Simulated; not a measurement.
# Ca³⁺: atomic calculation

System: the Ca³⁺ ion in the configuration [Ne] 3s2 3p5 (open shells shared over both j by 2j + 1).
Method: Dirac Kohn-Sham, BLYP, spin-unpolarised, spherical densities, finite nucleus (the in-house radial solver).

Input:
```
Z 20
configuration [Ne] 3s2 3p5 4s0 3d0
relativity Dirac
functional b88,lyp
spin unpolarised
j_filling average
nucleus finite rms 3.4776 fm
c 137.035999084
```

Energies in input and log are in hartree, lengths in bohr (the nuclear radius in fm).

Launched within a batch (the task file carries these settings):
```bash
python <driver script> task.json out
```

Output:
```
1s1/2   1   2.0000        -146.53248743
2s1/2   1   2.0000         -16.53443533
2p1/2   1   2.0000         -13.71093116
2p3/2   1   4.0000         -13.57491978
3s1/2   1   2.0000          -2.90756567
3p1/2   1   1.6667          -2.19741310
3p3/2   1   3.3333          -2.18162566
4s1/2   1   0.0000          -0.89749219
3d3/2   1   0.0000          -1.13634493
3d5/2   1   0.0000          -1.13510243
Etot -678.0209838743872
Ekin 683.4391403229996
Encl -1589.8044279434803
Eh 263.6424887226069
Exc -35.298184976513475
err 2.795382210875197e-09
it 16
```

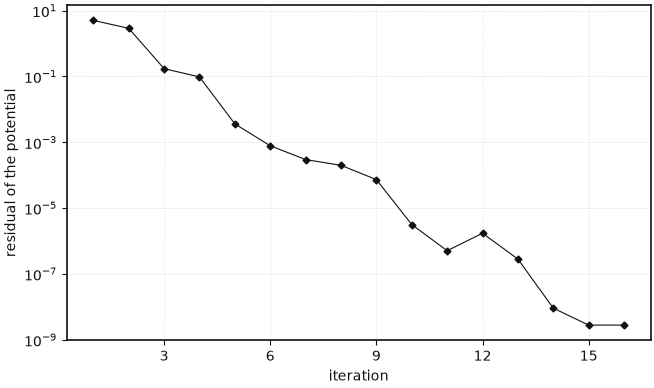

Figure 1. Convergence: residual of the potential against the iteration. The residual comes down, with one marked jump up, by a factor of about 3, at step 12. It goes from 5.0 to 2.8×10⁻⁹ in 16 steps.

Orbitals:

| orbital | occupation | energy (eV) | ⟨r⟩ (bohr) | outer maximum (bohr) |
| --- | --- | --- | --- | --- |
| 1s | 2 | −3987.4 | 0.07684 | 0.0503 |
| 2s | 2 | −449.925 | 0.3641 | 0.300 |
| 2p1/2 | 2 | −373.093 | 0.3257 | 0.245 |
| 2p3/2 | 4 | −369.392 | 0.3282 | 0.247 |
| 3s | 2 | −79.119 | 1.123 | 0.980 |
| 3p1/2 | 1.667 | −59.795 | 1.202 | 1.02 |
| 3p3/2 | 3.333 | −59.365 | 1.209 | 1.02 |
| 3d3/2 | 0 | −30.922 | 1.461 | 1.09 |
| 3d5/2 | 0 | −30.888 | 1.463 | 1.09 |
| 4s | 0 | −24.422 | 2.839 | 2.64 |

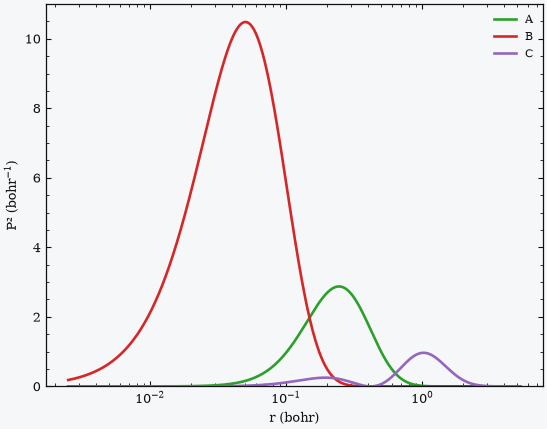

Figure 2. The radial probability densities P² (large components) of 3p3/2, 1s and 2p1/2. A is 2p1/2; B is 1s; C is 3p3/2. 1s: outer maximum at 0.0503 bohr, ⟨r⟩ = 0.0768 bohr, 0 nodes, eigenvalue −3987 eV; 2p1/2: outer maximum at 0.245 bohr, ⟨r⟩ = 0.326 bohr, 0 nodes, eigenvalue −373.1 eV; 3p3/2: outer maximum at 1.02 bohr, ⟨r⟩ = 1.21 bohr, 1 node, eigenvalue −59.4 eV.

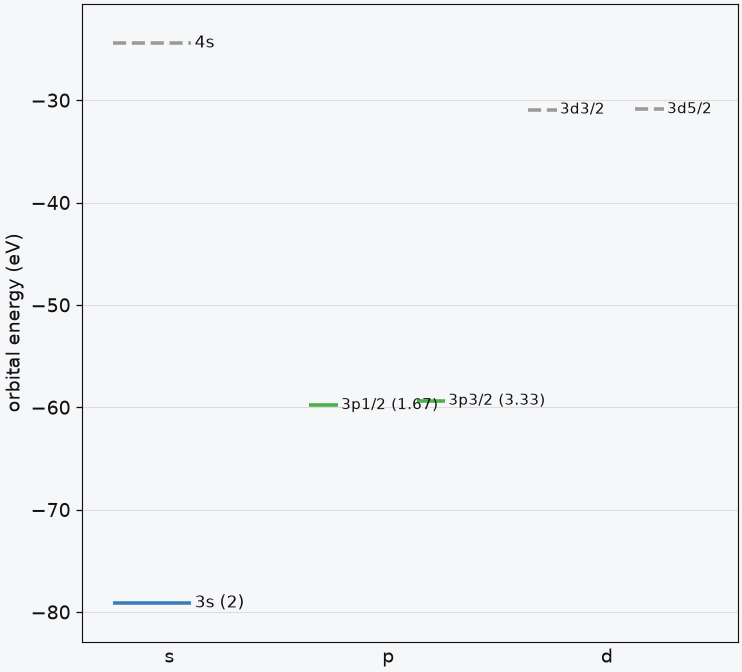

Figure 3. The outer levels are drawn by angular momentum (occupations in brackets, the lower j at the left of each column, empty levels dashed). The highest occupied level is 3p3/2 at −59.4 eV. From the top down the occupied levels run 3p3/2 (−59.4 eV), 3p1/2 (−59.8 eV), 3s (−79.1 eV). The lowest empty level drawn is 3d3/2 at −30.9 eV. Spin-orbit splittings: 3d 0.0338 eV, 3p 0.430 eV. The semi-empirical ionisation energy (NIST) is 67.3 eV; minus the highest level, 59.4 eV, lies 12 % below it, as is usual for a semilocal functional, whose potential decays too fast.

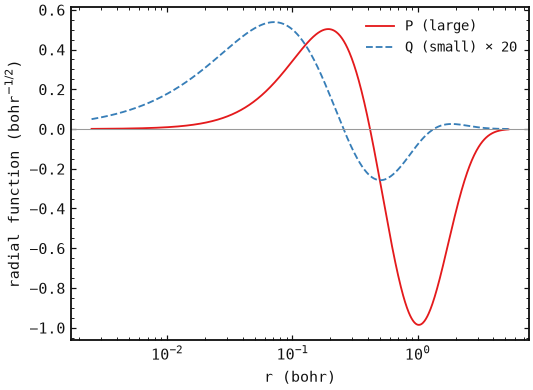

Figure 4. The large and small radial components of one occupied spinor. It is 3p1/2. The spinor has κ = 1: the large component has l = 1 and 1 radial node (r = 0.416 bohr), the small one has l = 0. The small component carries 0.015 % of the norm; ⟨r⟩ = 1.20 bohr and the eigenvalue is −59.8 eV. The nodes of P give n − l − 1 and its extent picks the shell; Q has as many nodes as P for κ < 0 and one more for κ > 0.

Summary:

| quantity | value |
| --- | --- |
| outcome | converged |
| total energy | −678.020984 hartree |
| kinetic energy | 683.439140 hartree |
| electron–nucleus energy | −1589.8044 hartree |
| Hartree energy | 263.642489 hartree |
| exchange–correlation energy | −35.298185 hartree |
| radius at density 0.001 e/bohr³ | 2.82 bohr |
| SCF iterations | 16 |
| hardware | 1 CPU thread, shared host |

Cost: the run behind this needed 0.09 s (wall time) on one thread (processor not recorded).
